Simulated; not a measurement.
Sc₃W: single-point calculation

The run: single-point calculation of Sc₃W (4 atoms in the cell). Method and program: DFT, RPBE, plane waves, PAW, no spin polarisation.

The structure was made by a generator, so it may or may not be a known phase. Figures and captions count atoms from 1; the log counts them from 0 in places.

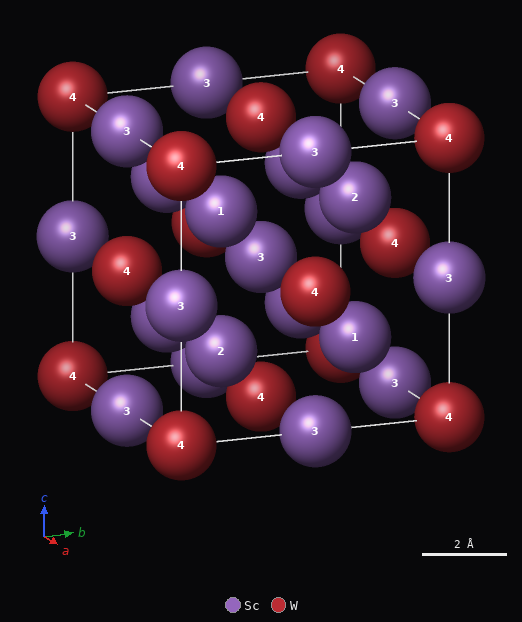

**Figure 1.** The structure as given in the input (spheres-only view of the cell 4 times as large as that of the calculation, set on its symmetry axes, seen slightly off an axis; atoms are numbered from 1 in the order of the input).

### Summary

| quantity | value |
| --- | --- |
| outcome | converged |
| space group (tolerance 0.01 Å) | Fm-3m (225) |
| electrons treated | 47 |
| free energy | −16816.7410 eV |
| Fermi energy | 12.808 eV |
| gap on the k-point mesh | none (metallic) |
| pressure | 2.69 GPa |
| largest force (length of the vector) | under 0.001 eV/Å |
| hardware | 1 thread of Arm Neoverse N1, 24 GiB of memory available, shared host |
| wall time | 17 s |
| peak memory | 0.43 GiB |

### Remarks

Settings chosen away from the usual ones: hamiltonian.xc set to rpbe (from pbe); scf.mixing.preconditioner set to local_kerker; basis.ecutwfc removed. Spin–orbit coupling is left out, which matters for W.

### The input
```yaml
crystal:
  lattice:
    - [0.0, 3.4429405338, 3.4429405338]
    - [3.4429405338, 0.0, 3.4429405338]
    - [3.4429405338, 3.4429405338, 0.0]
  atoms:
    - { symbol: Sc, position: [0.25, 0.25, 0.25] }
    - { symbol: Sc, position: [0.75, 0.75, 0.75] }
    - { symbol: Sc, position: [0.5, 0.5, 0.5] }
    - { symbol: W, position: [0.0, 0.0, 0.0] }
kpoints:
  mp_grid: { grid: [12, 12, 12] }
hamiltonian:
  xc: rpbe
scf:
  occupations: { method: gaussian, width: 0.1 }
  mixing: { preconditioner: local_kerker }
output:
  forces: true
  eigenvalues: true
  stress: true
```

Command:
```bash
dft run input.yaml --threads 1 --pin off --max-ram 2560MiB --backend cpu --events-out ev --progress --plain --runs-dir out
```

### Output
```
Engine: dft, aarch64-unknown-linux-gnu
Pseudopotentials: kind: paw
Pseudopotential: Sc, paw, valence charge 11, recommended cutoff 420 eV (normal), Sc.paw
Pseudopotential: W, paw, valence charge 14, recommended cutoff 420 eV (normal), W.paw
Functional definition: RPBE
  parameter kappa = 0.804
  parameter beta = 0.06672455060314922
  exchange = rpbe_x(kappa = kappa, mu = beta*pi^2/3)
  correlation = pbe_c(beta = beta)
Crystal: 4 atoms, lattice volume = 81.624 Å³
Basis set: ecut = 420 eV, 1639 PW (Γ), exchange–correlation on 72×72×72 points (8 copies of the dense FFT grid, shifted against one another)
Bands: 29, of which v1, the nominal top of the filled ones, is band 24 counted from 1 (23 counted from 0)
Symmetry: 48 space group operations
Space group: Fm-3m (ITA 225), of the structure as read, at distance tolerance 4.3e-5 Å
k-points: 72 of 1728
Non-local potential: Sc, projectors of the file, l = 0: 3, l = 1: 2, l = 2: 3, l = 3: 1
Non-local potential: W, projectors of the file, l = 0: 3, l = 1: 2, l = 2: 2, l = 3: 1
PAW form: soft (Blöchl's): semilocal exchange-correlation on the pseudo side does not see the compensation charge
PAW frozen core: Sc, regenerated for the run's functional, and the local potential with it (the file was generated under x = pbe(κ = 0.804, μ = 0.2195149727645171), c = pbe(β = 0.06672455060314922))
PAW frozen core: W, regenerated for the run's functional, and the local potential with it (the file was generated under x = pbe(κ = 0.804, μ = 0.2195149727645171), c = pbe(β = 0.06672455060314922))
PAW one-centre angular grid: Sc, 590 points (default); XC on 64 Gauss nodes
PAW one-centre angular grid: W, 590 points (default); XC on 64 Gauss nodes
Initial density: superposition of atomic densities (neutral atoms: chi_scale 0, normalization atom), corrected by the library's trained network
Initial wavefunctions: pseudopotential atomic-orbital guess
Functional: x = rpbe, c = pbe(β = 0.06672455060314922)
SCF iter   1: F=—  HF=-16816.769821 eV  |F-HF|=—  |Δ(HF+E_count)|=         —  Δρ=1.20e-2  dr2=3.25e-1  ethr=1.77e-3  ⟨swp⟩=4.0  Hψ=7957  notcnv=0
SCF iter   2: F=—  HF=-16816.760857 eV  |F-HF|=—  |Δ(HF+E_count)|=   8.96e-3  Δρ=1.06e-2  dr2=2.36e-1  ethr=6.91e-4  ⟨swp⟩=2.4  Hψ=3472  notcnv=0  defer=15
SCF iter   3: F=—  HF=-16816.741120 eV  |F-HF|=—  |Δ(HF+E_count)|=   1.97e-2  Δρ=2.06e-3  dr2=3.00e-3  ethr=5.03e-4  ⟨swp⟩=2.0  Hψ=2864  notcnv=0  defer=15
SCF iter   4: F=—  HF=-16816.741069 eV  |F-HF|=—  |Δ(HF+E_count)|=   5.04e-5  Δρ=5.61e-4  dr2=3.83e-4  ethr=6.39e-6  ⟨swp⟩=2.0  Hψ=2629  notcnv=0  defer=15
SCF iter   5: F=—  HF=-16816.741034 eV  |F-HF|=—  |Δ(HF+E_count)|=   3.52e-5  Δρ=1.74e-4  dr2=2.50e-5  ethr=8.16e-7  ⟨swp⟩=2.0  Hψ=2688  notcnv=0  defer=15
SCF iter   6: F=—  HF=-16816.741035 eV  |F-HF|=—  |Δ(HF+E_count)|=   1.00e-6  Δρ=6.11e-5  dr2=3.69e-6  ethr=5.32e-8  ⟨swp⟩=2.1  Hψ=2651  notcnv=0  defer=15
SCF iter   7: F=—  HF=-16816.741036 eV  |F-HF|=—  |Δ(HF+E_count)|=   4.88e-7  Δρ=9.71e-6  dr2=1.10e-7  ethr=7.84e-9  ⟨swp⟩=2.1  Hψ=2518  notcnv=0  defer=15
SCF iter   8: F=-16816.741036 eV  HF=-16816.741036 eV  |F-HF|=4.05e-9  |Δ(HF+E_count)|=   1.32e-9  Δρ=1.80e-6  dr2=4.92e-9  ethr=2.13e-10  ⟨swp⟩=5.2  Hψ=6594  notcnv=0
SCF 1 converged in 8 iterations: F = -16816.741036 eV  dr2 = 4.92e-9
  greatest PAW one-centre occupation: 0.999 electrons in one spin orbital (limit 2), on the W atom at site 3 (counted from 0), in its partial waves of l = 0
```

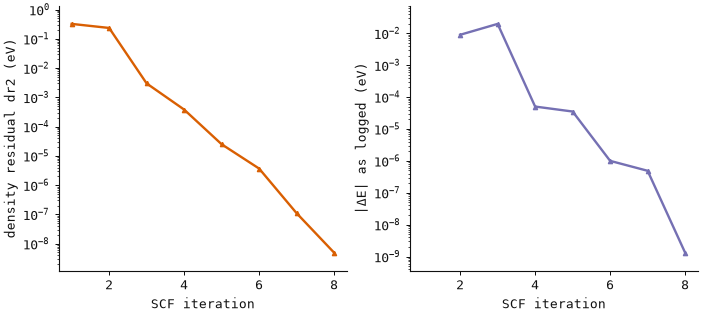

**Figure 2.** Convergence of the self-consistent field: density residual dr2 and size of the energy change against the SCF iteration. The residual falls at every step.

```
SCF converged after 8 iterations
Free energy (F): -16816.741036 eV
Harris-Foulkes:  -16816.741036 eV  (|F-HF|=4.05e-9)
Internal energy: -16816.710510 eV  (E = F + TS)
E sigma→0 (E₀):  -16816.725773 eV
Entropy (-TS):   -0.030526 eV (-7.631 meV/atom)
Fermi energy:    12.807929 eV
--- Per-component energies (eV) ---
  E_band       = -583.361398
  E_kinetic    = 1234.442024
  E_local      = -3103.871840  (includes V_loc(G=0)·N_el)
  E_nonlocal   = 249.807863
  E_hartree    = 1067.059110
  E_xc         = -580.777504
  E_vxc        = -625.780689  (∫ρ·V_xc dr)
  E_paw        = -11454.382152  (= ΣΔE_a)
  E_vpaw       = -472.077460  (= ΣTr[D̂ρ^β])
  E_aug_tail   = -0.000027  (compensation charges beyond the density's cutoff)
  E_ewald      = -4228.814117
  E_core_change = -0.173868  (= ΣΔE_core)
  E_smearing   = -0.030526  (= −TS)
  E_closure    = 0.000000  (closes the sum)
  Σ components = -16816.741036   (vs F -16816.741036, Δ=0.00e0)
--- Forces (eV/Å), atoms counted from 1 ---
  atom   1  Sc    -0.00000000     0.00000000    -0.00000000
  atom   2  Sc     0.00000000     0.00000000     0.00000000
  atom   3  Sc     0.00000000    -0.00000000    -0.00000000
  atom   4  W     -0.00000000     0.00000000     0.00000000
  max |Σ_I F_I| component: 1.16e-18 eV/Å
--- Stress (GPa, compression-positive) ---
        2.688785      -0.000000      -0.000000
        0.000000       2.688785       0.000000
        0.000000       0.000000       2.688785
  P = ⅓ Tr σ = 2.6888 GPa (26.888 kbar)
--- Band table (eV; the first three rows and the last of 72) ---
  k-point 0: bands = ["-60.1787", "-36.6874", "-36.0677", "-36.0464", "-24.4210", "-24.4210", "-24.4210", "-15.3150", "-15.3150", "-15.3150", "-14.7286", "-14.7286", "-14.7286", "-14.5693", "-14.5693", "-14.5693", "6.8121", "10.7242", "10.7242", "11.8756", "11.8756", "11.8756", "12.7565", "12.7565", "12.7565", "14.2838", "14.2838", "14.2838", "16.1511"]
  k-point 1: bands = ["-60.1787", "-36.6869", "-36.0677", "-36.0469", "-24.4211", "-24.4211", "-24.4210", "-15.3167", "-15.3167", "-15.3160", "-14.7251", "-14.7251", "-14.7204", "-14.5770", "-14.5709", "-14.5709", "6.8969", "10.7703", "10.7703", "11.8185", "11.8883", "11.8883", "12.6546", "12.7539", "12.7539", "14.2467", "14.2467", "14.3513", "16.1286"]
  k-point 2: bands = ["-60.1787", "-36.6855", "-36.0677", "-36.0486", "-24.4212", "-24.4212", "-24.4209", "-15.3214", "-15.3214", "-15.3182", "-14.7155", "-14.7155", "-14.6996", "-14.5975", "-14.5755", "-14.5755", "7.1458", "10.9035", "10.9035", "11.6877", "11.9288", "11.9288", "12.3512", "12.7412", "12.7412", "14.1287", "14.1287", "14.5457", "16.0793"]
  k-point 71: bands = ["-60.1787", "-36.6770", "-36.0630", "-36.0630", "-24.4229", "-24.4210", "-24.4210", "-15.3736", "-15.3216", "-15.3216", "-14.7394", "-14.6472", "-14.6202", "-14.6202", "-14.5994", "-14.5987", "9.7126", "10.4197", "10.5732", "10.5732", "12.3129", "12.6473", "12.9027", "12.9027", "12.9719", "13.4957", "13.4957", "13.6631", "15.4299"]
```

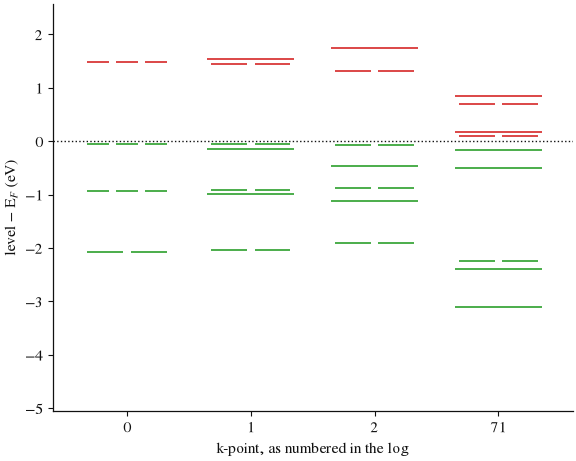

**Figure 3.** Kohn–Sham levels near the Fermi level (dotted) at the few k-points that the log prints; levels within 0.02 eV of each other stand side by side. The system is metallic on the full mesh.
